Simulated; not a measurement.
**GeH₃ (doublet): correlated methods under varied settings at distance Ge1–H3 = 2.793 Å**

Aim: run GeH₃ (doublet) at one geometry under a spread of methods and options, and see what each costs and gives.

Computed with an electronic-structure code, Gaussian basis. Level: the settings change from run to run.

20 further runs of the same task are left out: 13 that didn't finish, 7 set aside as unsound or not needed. Runs told in other sessions of the task aren't counted.

## 1. What is computed

The geometry derives from a PBE0/def2-TZVP stationary point (not a proven minimum). One bond is set to the value named and the two fragments are kept rigid. No spin-orbit coupling is included. The filled d shell of Ge may be among the frozen orbitals whatever the setting's name suggests.

4 atoms, charge 0, spin multiplicity 2.

Atoms are counted from 1 here; the program's logs count them from 0.

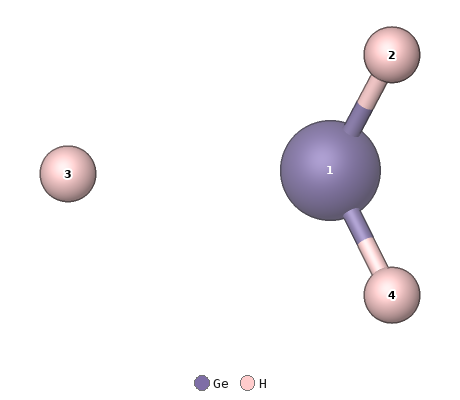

The structure; germanium purple, hydrogen pink; atoms are numbered from 1 in the order of the file.

## 2. CASCI(3,3)/6-31G

in.yaml reads:

```yaml
crystal:
  periodic: [false, false, false]
  atoms:
    - {symbol: Ge, position_ang: [0.008156, -0.013691, -0.023800]}
    - {symbol: H, position_ang: [1.473128, 0.003201, 0.447503]}
    - {symbol: H, position_ang: [-1.349894, 2.274947, 0.823953]}
    - {symbol: H, position_ang: [-0.711028, -1.291467, 0.443767]}
basis:
  gaussian: {orbitals: 6-31G}
magnetization: {spin_polarized: false, initial_magnetization: 1}
correlation: {active_space: {window: {electrons: 3, orbitals: 3}, fixed_orbitals: true}}
accuracy: high
output: {forces: true}
```

The run is started by

```sh
$ dft run in.yaml --threads 1 --pin off --events-out ev --progress --plain --max-ram 2393MiB
```

What it wrote:

```text
Functional definition: HF
  name "HF"
  cite "Fock, Z. Phys. 61, 126 (1930) doi:10.1007/BF01340294"
  parent pbe
  exchange = exact_x
  correlation = 0
583 factors; integrals over basis functions are off by at most 3.6e-9 eV
mean field evaluation 1: about -56506.1005 eV, gradient 8.2e0 eV
mean field evaluation 2: about -56506.1235 eV, gradient 8.3e0 eV
mean field evaluation 4: about -56506.6445 eV, gradient 1.5e0 eV
mean field evaluation 8: about -56506.6683 eV, gradient 5.1e-1 eV
mean field evaluation 16: about -56507.4790 eV, gradient 5.3e-4 eV
mean field evaluation 32: about -56506.6538 eV, gradient 4.0e-5 eV
mean field -56507.47897957 eV, -2076.6115503543 hartree, gradient 1.6e-8 eV, S^2 0.750000; 2 other end points of the search recorded, 0 dependent functions left out
reference -56507.47897957 eV, -2076.6115503543 hartree; 18, 17 occupied and 17, 18 virtual orbitals, 583 factors
state -56507.81368180 eV, -2076.6238504342 hartree
the calculation of the forces begins
Total energy: -56507.81368180 eV, -2076.6238504342 hartree
Atom 0 at     0.008156    -0.013691    -0.023800 Å, force    -0.848968     1.433897    -0.573107 eV/Å
Atom 1 at     1.473128     0.003201     0.447503 Å, force     0.299005    -0.324630     0.384847 eV/Å
Atom 2 at    -1.349894     2.274947     0.823953 Å, force     0.409669    -0.690561    -0.196316 eV/Å
Atom 3 at    -0.711028    -1.291467     0.443767 Å, force     0.140295    -0.418706     0.384576 eV/Å
Dipole moment:     0.109561    -0.184931     0.034004 e Å
```

Run time: 1 s. Hardware: 1 thread of Arm Neoverse V2, shared host.

From the report: 9 determinants; active occupations 1.79, 1.00, 0.20.

## 3. MRCISD+Q(7,5)/6-31G

in.yaml: that of step 2 with these lines changed.

```diff
@@ -10,4 +10,3 @@
 magnetization: {spin_polarized: false, initial_magnetization: 1}
-correlation: {active_space: {window: {electrons: 3, orbitals: 3}, fixed_orbitals: true}}
+correlation: {method: fic_mrcisd_q, electrons: outside_noble_gas, active_space: {window: {electrons: 7, orbitals: 5}}}
 accuracy: high
-output: {forces: true}
```

The command is unchanged.

What it wrote (excerpt; [...] marks lines left out):

```text
Functional definition: HF
  name "HF"
  cite "Fock, Z. Phys. 61, 126 (1930) doi:10.1007/BF01340294"
  parent pbe
[...]
583 factors; integrals over basis functions are off by at most 3.6e-9 eV
[...]
mean field -56507.47897957 eV, -2076.6115503543 hartree, gradient 1.6e-8 eV, S^2 0.750000; 2 other end points of the search recorded, 0 dependent functions left out
reference -56507.47897957 eV, -2076.6115503543 hartree; 18, 17 occupied and 17, 18 virtual orbitals, 583 factors
state -56508.19260094 eV, -2076.6377754560 hartree
contracted CI cycle   1: correlation 0.00000000 eV, 0.0000000000 hartree, residual 8.10e0 eV
contracted CI cycle   2: correlation -1.35526336 eV, -0.0498050097 hartree, residual 1.94e0 eV
contracted CI cycle   3: correlation -1.42963762 eV, -0.0525382134 hartree, residual 5.20e-1 eV
contracted CI cycle   4: correlation -1.43498108 eV, -0.0527345820 hartree, residual 1.36e-1 eV
contracted CI cycle   5: correlation -1.43530514 eV, -0.0527464911 hartree, residual 3.50e-2 eV
contracted CI cycle   6: correlation -1.43532871 eV, -0.0527473572 hartree, residual 1.09e-2 eV
contracted CI cycle   7: correlation -1.43533129 eV, -0.0527474521 hartree, residual 3.22e-3 eV
contracted CI cycle   8: correlation -1.43533153 eV, -0.0527474608 hartree, residual 9.73e-4 eV
contracted CI cycle   9: correlation -1.43533155 eV, -0.0527474616 hartree, residual 3.11e-4 eV
contracted CI cycle  10: correlation -1.43533155 eV, -0.0527474617 hartree, residual 8.89e-5 eV
contracted CI cycle  11: correlation -1.43533155 eV, -0.0527474617 hartree, residual 2.61e-5 eV
contracted CI cycle  12: correlation -1.43533155 eV, -0.0527474617 hartree, residual 7.85e-6 eV
state -56508.19260094 eV, -2076.6377754560 hartree; corrected -56509.68984859 eV, -2076.6927982921 hartree
Total energy: -56509.68984859 eV, -2076.6927982921 hartree
```

Wall time 1.1 s (1 thread of Arm Neoverse V2, shared host).

From the report: 28 determinants; active occupations 2.00, 2.00, 1.73, 1.01, 0.26.

## 4. NEVPT4(SD)(1,3)/STO-3G

in.yaml: that of step 3 with these lines changed.

```diff
@@ -8,5 +8,4 @@
 basis:
-  gaussian: {orbitals: 6-31G}
+  gaussian: {orbitals: STO-3G}
 magnetization: {spin_polarized: false, initial_magnetization: 1}
-correlation: {method: fic_mrcisd_q, electrons: outside_noble_gas, active_space: {window: {electrons: 7, orbitals: 5}}}
-accuracy: high
+correlation: {method: fic_nevpt4_sd, electrons: valence, active_space: {window: {electrons: 1, orbitals: 3}}}
```

Launched as before.

What it wrote (excerpt; [...] marks lines left out):

```text
Functional definition: HF
  name "HF"
  cite "Fock, Z. Phys. 61, 126 (1930) doi:10.1007/BF01340294"
  parent pbe
[...]
212 factors; integrals over basis functions are off by at most 2.7e-5 eV
[...]
mean field -55872.62599740 eV, -2053.2811335784 hartree, gradient 1.4e-6 eV, S^2 0.750000; 1 other end points of the search recorded, 0 dependent functions left out
reference -55872.62599740 eV, -2053.2811335784 hartree; 18, 17 occupied and 3, 4 virtual orbitals, 212 factors
state -55872.62599740 eV, -2053.2811335784 hartree
state -55872.62599740 eV, -2053.2811335784 hartree; corrected -55873.86898733 eV, -2053.3268126156 hartree
WARN: 2 active orbitals are nearly empty or full. The corrections depend on them more than the energy does, and are more stable in an active space without them
Total energy: -55873.86898733 eV, -2053.3268126156 hartree
```

Run time: 0.45 s. Hardware: 1 thread of Arm Neoverse V2, shared host.

From the report: 3 determinants; active occupations 1.00, 0.00, 0.00. The report marks this result as in doubt.

## 5. CCSD(T)/6-31G

in.yaml reads:

```yaml
crystal:
  periodic: [false, false, false]
  atoms:
    - {symbol: Ge, position_ang: [0.008156, -0.013691, -0.023800]}
    - {symbol: H, position_ang: [1.473128, 0.003201, 0.447503]}
    - {symbol: H, position_ang: [-1.349894, 2.274947, 0.823953]}
    - {symbol: H, position_ang: [-0.711028, -1.291467, 0.443767]}
basis:
  gaussian: {orbitals: 6-31G, point_charges: [{charge: -0.50, position_ang: [6.337, 0.930, -0.016]}]}
magnetization: {spin_polarized: true, initial_magnetization: 1}
hamiltonian: {xc: {name: PBE}}
correlation: {method: ccsd_t, electrons: valence, diis_vectors: 12}
accuracy: high
```

Same command.

What it wrote (excerpt; [...] marks lines left out):

```text
Functional definition: PBE
  name "PBE"
  cite "Perdew, Burke & Ernzerhof, Phys. Rev. Lett. 77, 3865 (1996) doi:10.1103/PhysRevLett.77.3865"
  parent pbe
[...]
583 factors; integrals over basis functions are off by at most 3.6e-9 eV
[...]
mean field -56544.15517498 eV, -2077.9593756755 hartree, gradient 8.1e-9 eV, S^2 0.858590; 3 other end points of the search recorded, 0 dependent functions left out
9 core orbitals not correlated: weight in the atoms' cores, before any rotation towards them, 1.000 or more for the frozen orbitals, at most 0.000 for the correlated occupied ones
reference -56506.87696175 eV, -2076.5894266075 hartree; 9, 8 occupied and 17, 18 virtual orbitals, 583 factors
second order -5.87204512 eV of doubles, -0.42676007 eV of singles
cycle   1  -6.14395886 eV  change    1.6e-1 eV  update   7.3e-2
[...]
cycle  35  -6.53565437 eV  change  -1.6e-10 eV  update  4.7e-10
perturbative correction -0.11892615 eV, -0.0043704555 hartree
Total energy: -56513.53154228 eV, -2076.8339779313 hartree
```

Run time: 3.8 s. Hardware: 1 thread of Arm Neoverse V2, shared host.

From the report: ⟨S²⟩ of the determinant 0.859 (pure doublet: 0.75); correlation -6.6546 eV; T1 0.020; largest double amplitude 0.27. The orbitals are Kohn-Sham ones, so correlation energy and T1 don't compare with those on Hartree-Fock orbitals.

## 6. MRCISD+Q(7,7)/6-31G

in.yaml reads:

```yaml
crystal:
  periodic: [false, false, false]
  atoms:
    - {symbol: Ge, position_ang: [0.008156, -0.013691, -0.023800]}
    - {symbol: H, position_ang: [1.473128, 0.003201, 0.447503]}
    - {symbol: H, position_ang: [-1.349894, 2.274947, 0.823953]}
    - {symbol: H, position_ang: [-0.711028, -1.291467, 0.443767]}
basis:
  gaussian: {orbitals: 6-31G}
magnetization: {spin_polarized: false, initial_magnetization: 1}
correlation: {method: fic_mrcisd_q, electrons: outside_noble_gas, active_space: {window: {electrons: 7, orbitals: 7}, states: [{multiplicity: 2, weights: [1, 1, 1]}], root: 2}}
scf: {lower_state_search: off}
```

The command is unchanged.

What it wrote:

```text
Functional definition: HF
  name "HF"
  cite "Fock, Z. Phys. 61, 126 (1930) doi:10.1007/BF01340294"
  parent pbe
  exchange = exact_x
  correlation = 0
these checks for a lower state are left out or cut short: stability, starts, cluster_reference, orbital_swaps, neighbouring_geometries, increment
586 factors; integrals over basis functions are off by at most 6.1e-8 eV
mean field evaluation 1: about -56506.1089 eV, gradient 8.2e0 eV
mean field evaluation 2: about -56506.1261 eV, gradient 8.3e0 eV
mean field evaluation 4: about -56506.6446 eV, gradient 1.5e0 eV
mean field evaluation 8: about -56506.6679 eV, gradient 5.1e-1 eV
mean field evaluation 16: about -56507.4790 eV, gradient 5.3e-4 eV
mean field -56507.47897956 eV, -2076.6115503539 hartree, gradient 1.7e-6 eV, S^2 0.750000; 0 other end points of the search recorded, 0 dependent functions left out
reference -56507.47897956 eV, -2076.6115503539 hartree; 18, 17 occupied and 17, 18 virtual orbitals, 586 factors
state -56509.08222337 eV, -2076.6704684774 hartree
state -56508.24501975 eV, -2076.6397018116 hartree
state -56506.81981324 eV, -2076.5873264386 hartree
contracted CI cycle   1: correlation 0.00000000 eV, 0.0000000000 hartree, residual 5.59e0 eV
contracted CI cycle   2: correlation -0.54535861 eV, -0.0200415591 hartree, residual 1.26e0 eV
contracted CI cycle   3: correlation -0.57439661 eV, -0.0211086861 hartree, residual 2.99e-1 eV
contracted CI cycle   4: correlation -0.57597286 eV, -0.0211666121 hartree, residual 7.73e-2 eV
contracted CI cycle   5: correlation -0.57608437 eV, -0.0211707103 hartree, residual 1.96e-2 eV
contracted CI cycle   6: correlation -0.57609250 eV, -0.0211710088 hartree, residual 5.25e-3 eV
contracted CI cycle   7: correlation -0.57609305 eV, -0.0211710292 hartree, residual 1.36e-3 eV
contracted CI cycle   8: correlation -0.57609309 eV, -0.0211710305 hartree, residual 4.20e-4 eV
state -56509.08222337 eV, -2076.6704684774 hartree; corrected -56509.66694383 eV, -2076.6919565578 hartree
contracted CI cycle   1: correlation 0.00000000 eV, 0.0000000000 hartree, residual 5.63e0 eV
contracted CI cycle   2: correlation -0.55204355 eV, -0.0202872262 hartree, residual 1.33e0 eV
contracted CI cycle   3: correlation -0.58307450 eV, -0.0214275926 hartree, residual 3.43e-1 eV
contracted CI cycle   4: correlation -0.58505470 eV, -0.0215003636 hartree, residual 8.80e-2 eV
contracted CI cycle   5: correlation -0.58520847 eV, -0.0215060144 hartree, residual 2.21e-2 eV
contracted CI cycle   6: correlation -0.58521920 eV, -0.0215064089 hartree, residual 6.47e-3 eV
contracted CI cycle   7: correlation -0.58521998 eV, -0.0215064377 hartree, residual 1.77e-3 eV
contracted CI cycle   8: correlation -0.58522004 eV, -0.0215064399 hartree, residual 5.60e-4 eV
state -56508.24501975 eV, -2076.6397018116 hartree; corrected -56508.83966538 eV, -2076.6615546353 hartree
contracted CI cycle   1: correlation 0.00000000 eV, 0.0000000000 hartree, residual 5.64e0 eV
contracted CI cycle   2: correlation -0.58627912 eV, -0.0215453602 hartree, residual 1.33e0 eV
contracted CI cycle   3: correlation -0.62003554 eV, -0.0227858858 hartree, residual 3.35e-1 eV
contracted CI cycle   4: correlation -0.62214053 eV, -0.0228632429 hartree, residual 9.59e-2 eV
contracted CI cycle   5: correlation -0.62232209 eV, -0.0228699151 hartree, residual 2.56e-2 eV
contracted CI cycle   6: correlation -0.62233668 eV, -0.0228704511 hartree, residual 6.86e-3 eV
contracted CI cycle   7: correlation -0.62233765 eV, -0.0228704870 hartree, residual 1.80e-3 eV
contracted CI cycle   8: correlation -0.62233773 eV, -0.0228704898 hartree, residual 6.43e-4 eV
state -56506.81981324 eV, -2076.5873264386 hartree; corrected -56507.45488020 eV, -2076.6106647189 hartree
Total energy: -56507.45488020 eV, -2076.6106647189 hartree
Checks for a lower state left out: stability, starts, cluster_reference, orbital_swaps, neighbouring_geometries, increment
```

Run time: 2.7 s. Hardware: 1 thread of Arm Neoverse V2, shared host.

From the report: 625 determinants; active occupations (of the averaged states) 1.98, 1.96, 1.43, 1.02, 0.56, 0.03, 0.03.

(Continued in part 2 of 2.)
